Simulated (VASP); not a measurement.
# Shielding tensors and field gradients of SrO

Aim: NMR shielding tensors and field gradients of SrO. The cell is of the rock-salt type, one of the forms listed for this formula. The start is a cell from a database of measured crystal structures.

Calculated with VASP 6.6.1; PBE; plane waves and PAW (Sr_sv, O), in the first sound run; inputs show where later runs differ.

The database entry behind the starting cell differs from later determinations by our own check (about 0.5 % short), so it need not match the best structure at ambient conditions.

## (1) Set-up

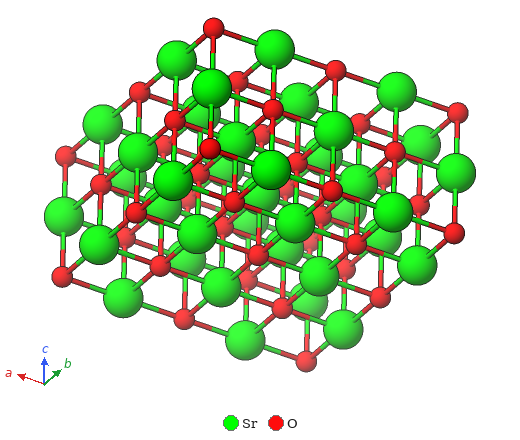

The starting structure, seen from a free direction (strontium green, oxygen red). 2×2×1 cells are drawn. This picture shows the conventional cell, with its axes. Some periodic images of atoms are drawn too.

Structure file:

```
Sr O
1.0
     0.00000    2.56630    2.56630
     2.56630    0.00000    2.56630
     2.56630    2.56630    0.00000
Sr O
1 1
Direct
  0.50000 0.50000 0.50000
  0.00000 0.00000 0.00000
```

## (2) Ground state

A ground-state run shows first whether the cell has a gap, which the response steps need; its size sets how fine their mesh has to be.

File INCAR:

```
SYSTEM = SrO
PREC = Accurate
ENCUT = 520
EDIFF = 1E-07
NELM = 100
ISMEAR = 0
SIGMA = 0.01
LREAL = .FALSE.
ALGO = Normal
GGA = PE
NBANDS = 14
LORBIT = 11
LWAVE = .FALSE.
LCHARG = .FALSE.
KPAR = 2
```

File POSCAR:

```
SrO
1.0
    0.0000000000      2.5663000000      2.5663000000
    2.5663000000      0.0000000000      2.5663000000
    2.5663000000      2.5663000000      0.0000000000
Sr O
1 1
Direct
    0.5000000000      0.5000000000      0.5000000000
    0.0000000000      0.0000000000      0.0000000000
```

File KPOINTS:

```
Automatic mesh
0
Gamma
6 6 6
0 0 0
```

Potentials, in the order of the species: Sr_sv and O (PBE family, release 64).

On the command line:

```
$ mpirun -np 2 vasp_std
```

Output:

```text
[banner, memory and clock lines left out]
running    2 mpi-ranks, on    1 nodes
 distrk:  each k-point on    1 cores,    2 groups
 distr:  one band on    1 cores,    1 groups

 POSCAR found type information on POSCAR SrO
 POSCAR found :  2 types and       2 ions
 LDA part: xc-table for (Slater+PW92), standard interpolation
 POSCAR, INCAR and KPOINTS ok, starting setup
 FFT: planning ... GRIDC
 FFT: planning ... GRID_SOFT
 FFT: planning ... GRID
 WAVECAR not read
 entering main loop
       N       E                     dE             d eps       ncg     rms          rms(c)
DAV:   1     0.646390334084E+02    0.64639E+02   -0.80634E+03   448   0.109E+03
DAV:   2    -0.105913298864E+02   -0.75230E+02   -0.69072E+02   634   0.223E+02
DAV:   3    -0.141794072669E+02   -0.35881E+01   -0.35714E+01   640   0.438E+01
DAV:   4    -0.142402223498E+02   -0.60815E-01   -0.60804E-01   544   0.449E+00
DAV:   5    -0.142412882957E+02   -0.10659E-02   -0.10659E-02   604   0.412E-01    0.166E+01
DAV:   6    -0.121749547513E+02    0.20663E+01   -0.72893E+00   460   0.209E+01    0.198E+01
DAV:   7    -0.120452947624E+02    0.12966E+00   -0.35472E-01   512   0.525E+00    0.114E+01
DAV:   8    -0.120344333844E+02    0.10861E-01   -0.11832E-01   532   0.357E+00    0.668E-01
DAV:   9    -0.120362969166E+02   -0.18635E-02   -0.61646E-03   634   0.528E-01    0.237E-01
DAV:  10    -0.120367437261E+02   -0.44681E-03   -0.44262E-04   484   0.212E-01    0.112E-01
DAV:  11    -0.120369006341E+02   -0.15691E-03   -0.15905E-04   484   0.975E-02    0.383E-02
DAV:  12    -0.120369172047E+02   -0.16571E-04   -0.30912E-05   478   0.429E-02    0.400E-02
DAV:  13    -0.120369178876E+02   -0.68288E-06   -0.22778E-06   514   0.134E-02    0.275E-03
DAV:  14    -0.120369176930E+02    0.19457E-06   -0.14792E-07   504   0.300E-03    0.194E-03
DAV:  15    -0.120369176587E+02    0.34294E-07   -0.19818E-08   278   0.114E-03
   1 F= -.12036918E+02 E0= -.12036918E+02  d E =-.531063E-13
```

Wall time 6.4 s (2 MPI ranks of Intel Xeon Platinum 8259CL at 2.50GHz (Skylake/Cascade Lake), shared host); peak memory 0.29 GiB.

Lines that name or quote the potential files are left out of all logs, and their timing lines are given in words.

Parts of OUTCAR (step 2):

```text
ion  position               nearest neighbor table
   1  0.500  0.500  0.500-   2 2.57   2 2.57   2 2.57   2 2.57   2 2.57   2 2.57
   2  0.000  0.000  0.000-   1 2.57   1 2.57   1 2.57   1 2.57   1 2.57   1 2.57

  LATTYP: Found a face centered cubic cell.
 ALAT       =     5.1326000000

 Subroutine GETGRP returns: Found 48 space group operations
 (whereof 48 operations were pure point group operations)

The static configuration has the point symmetry O_h .

 Found     16 irreducible k-points:

   k-points           NKPTS =     16   k-points in BZ     NKDIM =     16   number of bands    NBANDS=     14

   dimension x,y,z NGX =    28 NGY =   28 NGZ =   28
   dimension x,y,z NGXF=    56 NGYF=   56 NGZF=   56

   ENCUT  =  520.0 eV  38.22 Ry    6.18 a.u.   6.75  6.75  6.75*2*pi/ulx,y,z

   NELECT =      16.0000    total number of electrons

 k-points in reciprocal lattice and weights: Automatic mesh
   0.00000000  0.00000000  0.00000000       0.005
   0.16666667  0.00000000  0.00000000       0.037
   0.33333333  0.00000000  0.00000000       0.037
   0.50000000  0.00000000  0.00000000       0.019
   0.16666667  0.16666667  0.00000000       0.028
   0.33333333  0.16666667  0.00000000       0.111
   0.50000000  0.16666667  0.00000000       0.111
  -0.33333333  0.16666667  0.00000000       0.111
  -0.16666667  0.16666667  0.00000000       0.056
[...]
-0.33333333  0.33333333  0.16666667       0.111
  -0.33333333  0.50000000  0.16666667       0.056

 average (electrostatic) potential at core
       1 -36.4297       2 -70.7007

 E-fermi :   1.7358

 k-point     1 :       0.0000    0.0000    0.0000
  band No.  band energies     occupation
    ...
      4     -12.3126      2.00000
      5     -12.3126      2.00000
      6       1.6898      2.00000
      7       1.6898      2.00000
      8       1.6898      2.00000
      9       5.7122      0.00000
     10       7.9120      0.00000
     11       7.9120      0.00000
     12       7.9120      0.00000
     13      10.0921      0.00000
    ...

 k-point     2 :       0.1667    0.0000    0.0000
  band No.  band energies     occupation
    ...
      4     -12.3336      2.00000
      5     -11.8349      2.00000
      6       0.9656      2.00000
      7       1.3580      2.00000
      8       1.3580      2.00000
      9       6.8661      0.00000
     10       7.7141      0.00000
     11       8.4492      0.00000
     12       8.4492      0.00000
     13      10.7958      0.00000
    ...

 k-point     3 :       0.3333    0.0000    0.0000
  band No.  band energies     occupation
    ...
      4     -12.3749      2.00000
      5     -11.3118      2.00000
      6      -0.0675      2.00000
      7       0.7908      2.00000
      8       0.7908      2.00000
      9       7.9003      0.00000
     10       9.0164      0.00000
     11       9.7505      0.00000
     12       9.7505      0.00000
     13      12.3731      0.00000
    ...

  Total        0.8275135      0.8275135      0.8275135      0.0000000      0.0000000     -0.0000000
  in kB       39.2223324     39.2223324     39.2223324      0.0000000      0.0000000     -0.0000000
  external PRESSURE =      39.2223324 kB  Pullay stress =       0.0000000 kB

  energy-cutoff  :      520.00
  volume of cell :       33.80
      direct lattice vectors                 reciprocal lattice vectors
     0.000000000  2.566300000  2.566300000    -0.194833028  0.194833028  0.194833028
     2.566300000  0.000000000  2.566300000     0.194833028 -0.194833028  0.194833028
     2.566300000  2.566300000  0.000000000     0.194833028  0.194833028 -0.194833028

 POSITION                                       TOTAL-FORCE (eV/Angst)
 -----------------------------------------------------------------------------------
      2.56630      2.56630      2.56630         0.000000      0.000000     -0.000000
      0.00000      0.00000      0.00000        -0.000000     -0.000000      0.000000
 -----------------------------------------------------------------------------------
    total drift:                                0.000000      0.000000      0.000000

  FREE ENERGIE OF THE ION-ELECTRON SYSTEM (eV)
  ---------------------------------------------------
  free  energy   TOTEN  =       -12.0369176587 eV

  energy  without entropy=      -12.0369176587  energy(sigma->0) =      -12.03691766

 total charge
# of ion       s       p       d       tot
------------------------------------------
    1        2.017   5.816   0.261   8.094
    2        1.552   3.426   0.000   4.978
--------------------------------------------------
tot          3.570   9.242   0.261  13.072

[... 3 further parts left out ...]
```

The gap is read on the k-mesh alone, so it is an upper bound where the band edges lie off the mesh.

A gap read on the k-mesh alone can miss the band edges.

Numbers from this step:

| Quantity | Value |
| --- | --- |
| free energy (TOTEN) | -12.04 eV |
| Fermi energy | 1.736 eV |
| pressure | 3.922 GPa |
| gap on the k-mesh | 3.261 eV |
| least direct gap on the k-mesh | 3.346 eV |

The cell has a gap of 3.26 eV on this mesh and a pressure of +3.9 GPa, which holds the misfit of the given cell and coordinates with this functional, and any error of cutoff, mesh and data sets. Spin-orbit coupling is left out, which can shift or reorder these edges.

(Part 1 of 3 ends here.)

[Lines on the potential files, build, host, timing and source positions are cut from VASP's logs without a mark.]

[Logs are printed without paths, hosts, clocks, repeated set-up lines and the standing remarks that a program may print on its own settings, such as how far it seeks lower states.]

[Hosts, paths, dates, database ids (printed as entryN), source tags and the programs' standing remarks are cut or masked in the printed files.]
